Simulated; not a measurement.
# The antisite As_Na in NaAsF6 (R-3) at charge +1

Wanted: the geometry of As_Na at charge +1 in NaAsF6 (R-3), and the states that it brings. We take a cell of 64 host atoms with 1 Na taken out and 1 As put in.

Main program and level: unnamed code; plane-wave PAW DFT, PBEsol; relaxation and single points of a defect supercell at fixed charge in a uniform background.

**1. Starting point**

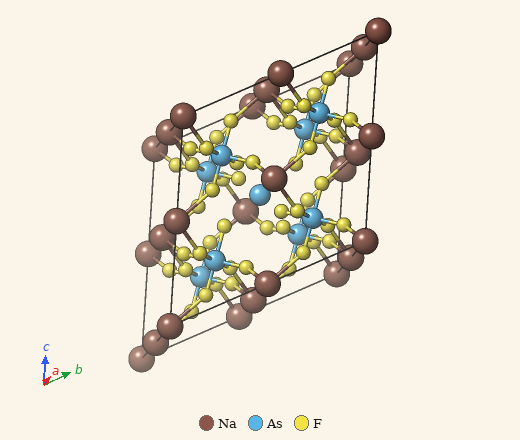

Start, viewed slightly off an axis; sodium brown, arsenic blue, fluorine yellow. Bonds to atoms that aren't drawn are left out. Some periodic images of atoms are drawn too.

The cell holds 64 atoms: 7 Na, 9 As and 48 F. Cell: a = 11.316 Å, b = 11.316 Å, c = 11.316 Å, α = 56.8°, β = 56.8°, γ = 56.8°. It derives from NaAsF6 (space group R-3). Nearest the centre at fractional (0.250, 0.250, 0.750): As9 at 0.00 Å, F14 at 2.32 Å, F11 at 2.32 Å, F15 at 2.32 Å, F16 at 2.32 Å, F13 at 2.32 Å, F12 at 2.32 Å, F24 at 3.81 Å. The cell carries charge +1.

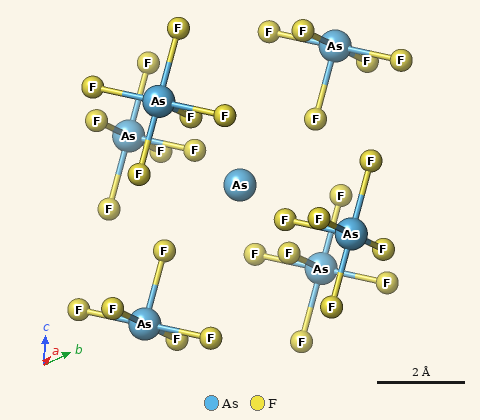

The atoms within 5 Å of the centre.

Screening for the image-charge correction: ε∞ = 1.84, ε0 = (3.75, 3.75, 3.97), from a response run on this crystal (DFPT, PBEsol) at that run's own cell.

The cell's shortest repeat is 10.8 Å.

Spin is on, and the cell's moment is fixed at 1 μB.

**2. Relaxation, PBEsol**

Each atom starts 0.05 Å or so off its site in a random direction: a symmetric start keeps its symmetry, and would miss off-centre moves and Jahn–Teller distortions. Forces are taken at one point at (¼, ¼, ¼). The cell holds 1 electron fewer than the neutral one, with a uniform background that keeps it neutral on the whole. The electron count is odd, so at least one spin is unpaired; this run locks the moment at 1 μB.

Input file qp1_M1.relax/input.yaml:

```yaml
crystal:
  lattice:
    - [5.38044056, 3.10639881, 9.45774258]
    - [-5.38044056, 3.10639881, 9.45774258]
    - [0.0, -6.21279762, 9.45774258]
  atoms:
    - { symbol: Na, position: [0.25, 0.25, 0.25] }
    - { symbol: As, position: [0.0, 0.0, 0.0] }
    - { symbol: F, position: [0.10462578, 0.447889, 0.34062263] }
    - { symbol: F, position: [0.447889, 0.34062263, 0.10462578] }
    - { symbol: F, position: [0.34062263, 0.10462578, 0.447889] }
    - { symbol: F, position: [0.39537422, 0.052111, 0.15937737] }
    - { symbol: F, position: [0.052111, 0.15937737, 0.39537422] }
    - { symbol: F, position: [0.15937737, 0.39537422, 0.052111] }
    - { symbol: As, position: [0.25, 0.25, 0.75] }
    - { symbol: As, position: [0.0, 0.0, 0.5] }
    - { symbol: F, position: [0.10462578, 0.447889, 0.84062263] }
    - { symbol: F, position: [0.447889, 0.34062263, 0.60462578] }
    - { symbol: F, position: [0.34062263, 0.10462578, 0.947889] }
    - { symbol: F, position: [0.39537422, 0.052111, 0.65937737] }
    - { symbol: F, position: [0.052111, 0.15937737, 0.89537422] }
    - { symbol: F, position: [0.15937737, 0.39537422, 0.552111] }
    - { symbol: Na, position: [0.25, 0.75, 0.25] }
    - { symbol: As, position: [0.0, 0.5, 0.0] }
    - { symbol: F, position: [0.10462578, 0.947889, 0.34062263] }
    - { symbol: F, position: [0.447889, 0.84062263, 0.10462578] }
    - { symbol: F, position: [0.34062263, 0.60462578, 0.447889] }
    - { symbol: F, position: [0.39537422, 0.552111, 0.15937737] }
    - { symbol: F, position: [0.052111, 0.65937737, 0.39537422] }
    - { symbol: F, position: [0.15937737, 0.89537422, 0.052111] }
    - { symbol: Na, position: [0.25, 0.75, 0.75] }
    - { symbol: As, position: [0.0, 0.5, 0.5] }
    - { symbol: F, position: [0.10462578, 0.947889, 0.84062263] }
    - { symbol: F, position: [0.447889, 0.84062263, 0.60462578] }
    - { symbol: F, position: [0.34062263, 0.60462578, 0.947889] }
    - { symbol: F, position: [0.39537422, 0.552111, 0.65937737] }
    - { symbol: F, position: [0.052111, 0.65937737, 0.89537422] }
    - { symbol: F, position: [0.15937737, 0.89537422, 0.552111] }
    - { symbol: Na, position: [0.75, 0.25, 0.25] }
    - { symbol: As, position: [0.5, 0.0, 0.0] }
    - { symbol: F, position: [0.60462578, 0.447889, 0.34062263] }
    - { symbol: F, position: [0.947889, 0.34062263, 0.10462578] }
    - { symbol: F, position: [0.84062263, 0.10462578, 0.447889] }
    - { symbol: F, position: [0.89537422, 0.052111, 0.15937737] }
    - { symbol: F, position: [0.552111, 0.15937737, 0.39537422] }
    - { symbol: F, position: [0.65937737, 0.39537422, 0.052111] }
    - { symbol: Na, position: [0.75, 0.25, 0.75] }
    - { symbol: As, position: [0.5, 0.0, 0.5] }
    - { symbol: F, position: [0.60462578, 0.447889, 0.84062263] }
    - { symbol: F, position: [0.947889, 0.34062263, 0.60462578] }
    - { symbol: F, position: [0.84062263, 0.10462578, 0.947889] }
    - { symbol: F, position: [0.89537422, 0.052111, 0.65937737] }
    - { symbol: F, position: [0.552111, 0.15937737, 0.89537422] }
    - { symbol: F, position: [0.65937737, 0.39537422, 0.552111] }
    - { symbol: Na, position: [0.75, 0.75, 0.25] }
    - { symbol: As, position: [0.5, 0.5, 0.0] }
    - { symbol: F, position: [0.60462578, 0.947889, 0.34062263] }
    - { symbol: F, position: [0.947889, 0.84062263, 0.10462578] }
    - { symbol: F, position: [0.84062263, 0.60462578, 0.447889] }
    - { symbol: F, position: [0.89537422, 0.552111, 0.15937737] }
    - { symbol: F, position: [0.552111, 0.65937737, 0.39537422] }
    - { symbol: F, position: [0.65937737, 0.89537422, 0.052111] }
    - { symbol: Na, position: [0.75, 0.75, 0.75] }
    - { symbol: As, position: [0.5, 0.5, 0.5] }
    - { symbol: F, position: [0.60462578, 0.947889, 0.84062263] }
    - { symbol: F, position: [0.947889, 0.84062263, 0.60462578] }
    - { symbol: F, position: [0.84062263, 0.60462578, 0.947889] }
    - { symbol: F, position: [0.89537422, 0.552111, 0.65937737] }
    - { symbol: F, position: [0.552111, 0.65937737, 0.89537422] }
    - { symbol: F, position: [0.65937737, 0.89537422, 0.552111] }
  host:
    repeats: [2, 2, 2]
    atoms:
      - { symbol: Na, position: [0.5, 0.5, 0.5] }
      - { symbol: As, position: [0.0, 0.0, 0.0] }
      # ... 6 more atoms of the perfect host
total_charge: 1
basis:
  ecutwfc: 420
  xc_grid: 2
hamiltonian:
  xc: pbesol
kpoints:
  mp_grid: { grid: [1, 1, 1], shift: [0.25, 0.25, 0.25] }
magnetization:
  spin_polarized: true
  initial_magnetization: 1
  spin_locking: { lock_magnetization: hard }
scf:
  occupations: { method: fixed }
  max_iter: 60
output:
  forces: true
  charged_corrections:
    epsilon: 1.84
    static_epsilon: [3.75, 3.75, 3.97]
    defect_position: [0.25, 0.25, 0.75]
relax:
  f_tol: 0.02
  max_steps: 80
  random_displacement: { amplitude: 0.05, seed: 6282 }
checkpoint:
  write: "../qp1_M1.relax.run"
  compress: false
  write_wavefunctions: true
  write_every: 100000
```

Launch:

```
$ dft run input.yaml --threads 4 --pin off --max-ram 14131MiB --backend cpu --events-out ev --progress --plain --runs-dir out
```

Numbers of over 12 decimals in the logs are rounded to 6 here.

The log of the run:

```text
[... repeated set-up lines and file paths are left out, and long positions are rounded to six places ...]
Engine: dft, aarch64-unknown-linux-gnu
Pseudopotentials: kind: paw
Pseudopotential: Na, paw, valence charge 9, recommended cutoff 420 eV (normal), Na.paw
Pseudopotential: As, paw, valence charge 15, recommended cutoff 420 eV (normal), As.paw
Pseudopotential: F, paw, valence charge 7, recommended cutoff 420 eV (normal), F.paw
Functional definition: PBEsol
  exchange = pbesol_x
  correlation = pbesol_c
Crystal: 64 atoms, lattice volume = 948.449 Å³
Basis set: ecut = 420 eV, 18487 PW (Γ), exchange–correlation on 160×160×160 points (8 copies of the dense FFT grid, shifted against one another)
Bands: 331, of which v1, the nominal top of the filled ones, is band 267 counted from 1 (266 counted from 0)
Symmetry: 1 space group operations
k-points: 1
Non-local potential: Na, projectors of the file, l = 0: 3, l = 1: 2, l = 2: 1
Non-local potential: As, projectors of the file, l = 0: 2, l = 1: 2, l = 2: 3, l = 3: 1
Non-local potential: F, projectors of the file, l = 0: 2, l = 1: 2, l = 2: 1
PAW form: soft (Blöchl's): semilocal exchange-correlation on the pseudo side does not see the compensation charge
PAW frozen core: Na, regenerated for the run's functional, and the local potential with it (the file was generated under x = pbe(κ = 0.804, μ = 0.219515), c = pbe(β = 0.066725))
PAW frozen core: As, regenerated for the run's functional, and the local potential with it (the file was generated under x = pbe(κ = 0.804, μ = 0.219515), c = pbe(β = 0.066725))
PAW frozen core: F, regenerated for the run's functional, and the local potential with it (the file was generated under x = pbe(κ = 0.804, μ = 0.219515), c = pbe(β = 0.066725))
PAW one-centre angular grid: Na, 110 points (default); XC on 64 Gauss nodes
PAW one-centre angular grid: As, 590 points (default); XC on 64 Gauss nodes
PAW one-centre angular grid: F, 110 points (default); XC on 64 Gauss nodes
Initial density: superposition of atomic densities (chi_scale 0.1, normalization cell, long waves kept (reshape's long-wave potential 0.15 eV rms))
Starting moments: Σ|m| = 1 μB on 64 of 64 sites
Initial wavefunctions: pseudopotential atomic-orbital guess
Functional: x = pbesol(κ = 0.804, μ = 0.123457), c = pbesol(β = 0.046)
SCF iter   1: F=—  HF=-92112.054402 eV  |F-HF|=—  |Δ(HF+E_count)|=         —  Δρ=4.90e-2 (↑4.85e-2 ↓4.90e-2)  dr2=5.41e1  dr2_m=1.84e-1  M=1.000 μB ∫|m|=1.079 μB  β_m=0.30  ethr=3.10e-3  ⟨swp⟩=4.0  Hψ=2208  notcnv=0  defer=106
preconditioner: auto → Resta (q_TF=auto, 2.478 Å⁻¹)  ε∞=2.9  [insulator: Δε(μ)=0.018 eV  Ē_g=17.324 eV  n_scr=258 (ndim 8)  ℏωp=23.7 eV  f_vac=0.243  ε∞_Penn≈2.9]
spin=Collinear: Resta preconditioning applied to the charge; magnetization (m = ρ↑ − ρ↓) channel mixes plain (no charge-response kernel on spin).
SCF iter   2: F=—  HF=-92096.591649 eV  |F-HF|=—  |Δ(HF+E_count)|=    1.55e1  Δρ=3.12e-2 (↑3.08e-2 ↓3.12e-2)  dr2=2.36e1  dr2_m=1.04e-1  M=1.000 μB ∫|m|=1.070 μB  β_m=0.53  ethr=3.10e-3  ⟨swp⟩=2.0  Hψ=1250  notcnv=0  defer=124
SCF iter   3: F=—  HF=-92085.168637 eV  |F-HF|=—  |Δ(HF+E_count)|=    1.14e1  Δρ=1.12e-2 (↑1.12e-2 ↓9.00e-3)  dr2=3.46e0  dr2_m=8.49e-2  M=1.000 μB ∫|m|=1.073 μB  β_m=0.56  ethr=3.10e-3  ⟨swp⟩=2.0  Hψ=1081  notcnv=0  defer=125
SCF iter   4: F=—  HF=-92083.856888 eV  |F-HF|=—  |Δ(HF+E_count)|=    1.31e0  Δρ=5.44e-3 (↑5.44e-3 ↓3.44e-3)  dr2=6.64e-1  dr2_m=3.21e-2  M=1.000 μB ∫|m|=1.061 μB  β_m=0.58  ethr=6.49e-4  ⟨swp⟩=3.0  Hψ=1140  notcnv=0  defer=125
SCF iter   5: F=—  HF=-92083.735023 eV  |F-HF|=—  |Δ(HF+E_count)|=   1.22e-1  Δρ=5.63e-3 (↑5.63e-3 ↓1.69e-3)  dr2=3.78e-1  dr2_m=5.95e-2  M=1.000 μB ∫|m|=1.064 μB  β_m=0.54  ethr=1.25e-4  ⟨swp⟩=2.5  Hψ=974  notcnv=0  defer=125
SCF iter   6: F=—  HF=-92083.726746 eV  |F-HF|=—  |Δ(HF+E_count)|=   8.28e-3  Δρ=3.92e-3 (↑3.92e-3 ↓1.04e-3)  dr2=1.78e-1  dr2_m=3.00e-2  M=1.000 μB ∫|m|=1.059 μB  β_m=0.77  ethr=7.10e-5  ⟨swp⟩=2.5  Hψ=829  notcnv=0  defer=125
SCF iter   7: F=—  HF=-92083.734028 eV  |F-HF|=—  |Δ(HF+E_count)|=   7.28e-3  Δρ=2.51e-3 (↑2.51e-3 ↓9.53e-4)  dr2=7.95e-2  dr2_m=1.04e-2  M=1.000 μB ∫|m|=1.053 μB  β_m=0.71  ethr=3.33e-5  ⟨swp⟩=3.0  Hψ=990  notcnv=0  defer=125
SCF iter   8: F=—  HF=-92083.728826 eV  |F-HF|=—  |Δ(HF+E_count)|=   5.20e-3  Δρ=2.58e-3 (↑2.58e-3 ↓2.18e-4)  dr2=5.87e-2  dr2_m=1.44e-2  M=1.000 μB ∫|m|=1.058 μB  β_m=0.54  ethr=1.49e-5  ⟨swp⟩=3.0  Hψ=1160  notcnv=0  defer=125
SCF iter   9: F=—  HF=-92083.729013 eV  |F-HF|=—  |Δ(HF+E_count)|=   1.87e-4  Δρ=2.30e-3 (↑2.30e-3 ↓1.67e-4)  dr2=4.76e-2  dr2_m=1.14e-2  M=1.000 μB ∫|m|=1.058 μB  β_m=0.77  ethr=1.10e-5  ⟨swp⟩=2.5  Hψ=691  notcnv=0  defer=125
SCF iter  10: F=—  HF=-92083.730257 eV  |F-HF|=—  |Δ(HF+E_count)|=   1.24e-3  Δρ=1.45e-3 (↑1.45e-3 ↓3.37e-4)  dr2=2.17e-2  dr2_m=4.02e-3  M=1.000 μB ∫|m|=1.059 μB  β_m=0.64  ethr=8.93e-6  ⟨swp⟩=2.5  Hψ=928  notcnv=0  defer=125
SCF iter  11: F=—  HF=-92083.729158 eV  |F-HF|=—  |Δ(HF+E_count)|=   1.10e-3  Δρ=3.09e-4 (↑3.09e-4 ↓4.78e-5)  dr2=1.08e-3  dr2_m=1.97e-4  M=1.000 μB ∫|m|=1.058 μB  β_m=0.77  ethr=4.07e-6  ⟨swp⟩=2.5  Hψ=960  notcnv=0  defer=125
SCF iter  12: F=—  HF=-92083.729351 eV  |F-HF|=—  |Δ(HF+E_count)|=   1.93e-4  Δρ=1.67e-4 (↑1.67e-4 ↓4.96e-5)  dr2=2.83e-4  dr2_m=5.33e-5  M=1.000 μB ∫|m|=1.057 μB  β_m=0.80  ethr=2.02e-7  ⟨swp⟩=2.0  Hψ=1185  notcnv=0  defer=125
SCF iter  13: F=—  HF=-92083.729350 eV  |F-HF|=—  |Δ(HF+E_count)|=   1.73e-6  Δρ=7.05e-5 (↑7.05e-5 ↓3.14e-5)  dr2=5.47e-5  dr2_m=9.07e-6  M=1.000 μB ∫|m|=1.057 μB  β_m=0.72  ethr=5.32e-8  ⟨swp⟩=2.0  Hψ=945  notcnv=0  defer=125
SCF iter  14: F=—  HF=-92083.729351 eV  |F-HF|=—  |Δ(HF+E_count)|=   1.93e-6  Δρ=1.21e-4 (↑1.21e-4 ↓1.10e-5)  dr2=1.35e-4  dr2_m=3.11e-5  M=1.000 μB ∫|m|=1.057 μB  β_m=0.86  ethr=1.03e-8  ⟨swp⟩=2.0  Hψ=1045  notcnv=0  defer=125  recentre
SCF iter  15: F=—  HF=-92083.729358 eV  |F-HF|=—  |Δ(HF+E_count)|=   6.41e-6  Δρ=1.07e-4 (↑1.07e-4 ↓2.67e-5)  dr2=1.27e-4  dr2_m=2.18e-5  M=1.000 μB ∫|m|=1.056 μB  β_m=0.73  ethr=1.03e-8  ⟨swp⟩=2.5  Hψ=1098  notcnv=0  defer=125
SCF iter  16: F=—  HF=-92083.729350 eV  |F-HF|=—  |Δ(HF+E_count)|=   7.95e-6  Δρ=1.67e-5 (↑1.67e-5 ↓9.01e-6)  dr2=2.78e-6  dr2_m=5.38e-7  M=1.000 μB ∫|m|=1.056 μB  β_m=0.72  ethr=1.88e-9  ⟨swp⟩=2.0  Hψ=2103  notcnv=0
SCF iter  17: F=—  HF=-92083.729352 eV  |F-HF|=—  |Δ(HF+E_count)|=   1.77e-6  Δρ=1.23e-5 (↑1.23e-5 ↓3.35e-6)  dr2=1.39e-6  dr2_m=3.14e-7  M=1.000 μB ∫|m|=1.057 μB  β_m=0.68  ethr=5.23e-10  ⟨swp⟩=4.0  Hψ=1744  notcnv=0
[...]
relax step   1: F+E_penalty+E_count = -92083.72935180 eV  Δ(F+E_penalty+E_count) = +0.000e0 eV  max|allowed force component| = 4.704e0 eV/Å  Δτ_max = 0.0000 Å  (19 SCF iters, dr2 threshold 1.00e-5 eV, accepted)
[... the SCF cycles and remarks between the steps are left out from here to the last step ...]
relax step   2: F+E_penalty+E_count = -92085.04536302 eV  Δ(F+E_penalty+E_count) = -1.316e0 eV  max|allowed force component| = 2.991e0 eV/Å  Δτ_max = 0.1128 Å  (7 SCF iters, dr2 threshold 1.00e-4 eV, accepted)
relax step   3: F+E_penalty+E_count = -92085.93472234 eV  Δ(F+E_penalty+E_count) = -8.894e-1 eV  max|allowed force component| = 6.412e-1 eV/Å  Δτ_max = 0.1954 Å  (6 SCF iters, dr2 threshold 1.00e-4 eV, accepted)
relax step   4: F+E_penalty+E_count = -92086.05981698 eV  Δ(F+E_penalty+E_count) = -1.251e-1 eV  max|allowed force component| = 5.524e-1 eV/Å  Δτ_max = 0.1304 Å  (6 SCF iters, dr2 threshold 2.57e-5 eV, accepted)
relax step   5: F+E_penalty+E_count = -92086.14291094 eV  Δ(F+E_penalty+E_count) = -8.309e-2 eV  max|allowed force component| = 1.219e-1 eV/Å  Δτ_max = 0.1929 Å  (6 SCF iters, dr2 threshold 1.91e-5 eV, accepted)
relax step   6: F+E_penalty+E_count = -92086.15759811 eV  Δ(F+E_penalty+E_count) = -1.469e-2 eV  max|allowed force component| = 1.079e-1 eV/Å  Δτ_max = 0.0433 Å  (7 SCF iters, dr2 threshold 9.28e-7 eV, accepted)
relax step   7: F+E_penalty+E_count = -92086.08983159 eV  Δ(F+E_penalty+E_count) = +6.777e-2 eV  max|allowed force component| = 3.606e-1 eV/Å  Δτ_max = 0.1440 Å  (8 SCF iters, dr2 threshold 7.27e-7 eV, rejected (line search))
relax step   8: F+E_penalty+E_count = -92086.15995525 eV  Δ(F+E_penalty+E_count) = -2.357e-3 eV  max|allowed force component| = 1.248e-1 eV/Å  Δτ_max = 0.0720 Å  (9 SCF iters, accepted)
relax step   9: F+E_penalty+E_count = -92086.16469973 eV  Δ(F+E_penalty+E_count) = -4.744e-3 eV  max|allowed force component| = 1.797e-2 eV/Å  Δτ_max = 0.0357 Å  (6 SCF iters, dr2 threshold 1.22e-5 eV, accepted)
iter 1 solved again at ethr=5.64e-10 eV; its pass at ethr=3.10e-3 eV (dr2=3.01e-6 eV) is discarded
SCF iter   1: F=—  HF=-92086.164701 eV  |F-HF|=—  |Δ(HF+E_count)|=         —  Δρ=1.05e-5 (↑1.02e-5 ↓1.05e-5)  dr2=3.00e-6  dr2_m=1.84e-9  M=1.000 μB ∫|m|=1.050 μB  β_m=0.30  ethr=5.64e-10  ⟨swp⟩=1.0  Hψ=1631  notcnv=0  defer=116
SCF iter   2: F=—  HF=-92086.164701 eV  |F-HF|=—  |Δ(HF+E_count)|=   3.90e-7  Δρ=3.81e-6 (↑3.63e-6 ↓3.81e-6)  dr2=6.84e-7  dr2_m=1.00e-9  M=1.000 μB ∫|m|=1.050 μB  β_m=0.38  ethr=5.64e-10  ⟨swp⟩=2.0  Hψ=959  notcnv=0  defer=116
SCF iter   3: F=—  HF=-92086.164701 eV  |F-HF|=—  |Δ(HF+E_count)|=   1.35e-7  Δρ=1.95e-6 (↑1.94e-6 ↓1.95e-6)  dr2=2.56e-7  dr2_m=3.60e-10  M=1.000 μB ∫|m|=1.050 μB  β_m=0.69  ethr=1.28e-10  ⟨swp⟩=2.0  Hψ=877  notcnv=0  defer=116
SCF iter   4: F=-92086.164701 eV  HF=-92086.164701 eV  |F-HF|=6.43e-9  |Δ(HF+E_count)|=   1.52e-7  Δρ=7.10e-7 (↑7.04e-7 ↓7.10e-7)  dr2=1.30e-8  dr2_m=1.02e-11  M=1.000 μB ∫|m|=1.050 μB  ethr=1.88e-11  ⟨swp⟩=3.0  Hψ=1722  notcnv=0
SCF 10 converged in 4 iterations: F = -92086.164701 eV  dr2 = 1.30e-8
relax step  10: F+E_penalty+E_count = -92086.16470130 eV  Δ(F+E_penalty+E_count) = -1.574e-6 eV  max|allowed force component| = 1.801e-2 eV/Å  Δτ_max = 0.0000 Å  (4 SCF iters, accepted)
NSCF: frozen V_eff on 1 k-points
the band table was solved once a step of the walk had ended and its energy, with any forces and stress, was formed, with the checks that follow a solve (2655 applications of the Hamiltonian). They found nothing against the state; [...]
SCF converged after 4 iterations
Magnetization: 1.0000 μB (267.0000 up, 266.0000 down)
Absolute magnetization: 1.0483 μB (∫|ρ↑−ρ↓|, with the PAW one-centre terms)
Spin contamination: 0.0021 ħ² per cell (⟨S²⟩ above its minimum at these occupations)
Per-site moments (μB) at R_I (Å): [(2.1120221678726815e-5, 0.954421), (0.00135825, 0.713308), (-0.00045121, 0.716217), [... 61 left out ...]
Free energy (F): -92086.164701 eV
Harris-Foulkes:  -92086.164701 eV  (|F-HF|=6.43e-9)
Internal energy: -92086.164701 eV  (E = F + TS)
E sigma→0 (E₀):  -92086.164701 eV
Fermi energy:    2.699461 (↑ 2.699461, ↓ -0.606805) eV
--- Per-component energies (eV) ---
  E_band       = -7619.246560
  E_kinetic    = 11648.611343
  E_local      = -68494.699758  (includes V_loc(G=0)·N_el)
  E_nonlocal   = -1593.441621
  E_hartree    = 29086.561937
  E_xc         = -4707.380806
  E_vxc        = -5874.229496  (∫ρ·V_xc dr)
  E_paw        = -27283.702401  (= ΣΔE_a)
  E_vpaw       = -1478.713786  (= ΣTr[D̂ρ^β])
  E_aug_tail   = 0.097712  (compensation charges beyond the density's cutoff)
  E_ewald      = -30753.329068
  E_core_change = 11.117961  (= ΣΔE_core)
  E_smearing   = -0.000000  (= −TS)
  E_closure    = -0.000000  (closes the sum)
  E_deformation_potential = 9.483183  (in the stress; not in F)
  Σ components = -92086.164701   (vs F -92086.164701, Δ=0.00e0)
--- Forces (eV/Å), atoms counted from 1 ---
  atom   1  Na     0.00072911     0.00177792    -0.00590981
  atom   2  As     0.00691866    -0.00577047    -0.00021489
  [... 6 atoms left out ...]
  atom   9  As    -0.00803605    -0.00002134     0.00763027
  [... 1 atom left out ...]
  atom  11  F     -0.00932292    -0.00430675     0.00892406
  atom  12  F      0.00252401     0.00395348    -0.00462517
  atom  13  F      0.01665733     0.00099175     0.00790283
  atom  14  F      0.01364452     0.00074540    -0.00779377
  atom  15  F     -0.00159445    -0.00718705    -0.00918631
  atom  16  F      0.00200339    -0.00287783     0.00177866
  [... 19 atoms left out ...]
  atom  36  F     -0.00315236     0.00676455     0.00392146
  [... 2 atoms left out ...]
  atom  39  F      0.00029493    -0.00573689    -0.00221199
  [... 19 atoms left out ...]
  atom  59  F     -0.00151929    -0.00995213     0.00855997
  [... 5 atoms left out ...]
  max |Σ_I F_I| component: 4.45e-5 eV/Å
--- Charged-cell corrections in eV (Makov–Payne, q = +1.000 e, ε = [3.750, 3.750, 3.970]) ---
  F (periodic)     = -92086.164701  (uncorrected; the corrections below are reported, never added to it)
  E_corr1          = +0.553618  (monopole, q²α_M/2ε̄L, of the cell on which ε is isotropic)
  F Makov-Payne    = -92085.611083  (F + E_corr1; no measured alignment; for a localised charge, not one spread in a band: unchecked)
  no potential alignment in this run, which stands beside a crystal: run the host's input off dft write-host-input, and read the two finished runs by dft place-levels (neither reads a slab, a wire or a sheet, whose cell leaves a vacuum)
--- Band table (eV) ---
  k-point 0 ↑: bands = ["-47.4121", "-47.3729", "-47.3432", "-47.2035", [... 323 left out ...] "13.5818", "13.6312", "13.7839", "13.8128"]
  k-point 0 ↓: bands = ["-47.4121", "-47.3729", "-47.3431", "-47.2034", [... 323 left out ...] "13.6111", "13.6869", "13.7931", "13.8211"]
--- Relaxed structure (10 steps of the walk, 9 accepted, 0 SCFs on fresh bases) ---
  F+E_penalty+E_count = -92086.16470130 eV   max|allowed force component| = 1.801e-2 eV/Å
  atoms:
    - { symbol: Na, position: [0.248692, 0.250852, 0.250439] }
    - { symbol: As, position: [0.011093, 0.002082, -0.004985] }
    [... 6 atoms left out ...]
    - { symbol: As, position: [0.250866, 0.249323, 0.750006] }
    [... 1 atom left out ...]
    - { symbol: F, position: [0.087700, 0.503348, 0.829563] }
    - { symbol: F, position: [0.430564, 0.329664, 0.621118] }
    - { symbol: F, position: [0.323825, 0.127596, 0.931202] }
    - { symbol: F, position: [0.411598, -0.003695, 0.670026] }
    - { symbol: F, position: [0.073191, 0.168839, 0.880453] }
    - { symbol: F, position: [0.174380, 0.376081, 0.565099] }
    [... 19 atoms left out ...]
    - { symbol: F, position: [0.939158, 0.363010, 0.082878] }
    [... 2 atoms left out ...]
    - { symbol: F, position: [0.559039, 0.138606, 0.417161] }
    [... 19 atoms left out ...]
    - { symbol: F, position: [0.593381, 0.968205, 0.826371] }
    [... 5 atoms left out ...]
```

Wall time 4 min (4 threads of Arm Neoverse V2, shared host); peak memory 3.5 GiB.

[end of part 1 of 2]

[Logs are printed without paths, hosts, clocks, repeated set-up lines and the standing remarks that a program may print on its own settings, such as how far it seeks lower states.]

[Hosts, paths, dates, database ids (printed as entryN), source tags and the programs' standing remarks are cut or masked in the printed files.]

[A defect's name tells the site on which it was built; relaxed atoms can leave that site.]

[For some hosts the program warned that the k-mesh of the response run may be too coarse for force constants and the static dielectric constant; such warnings are not shown here.]
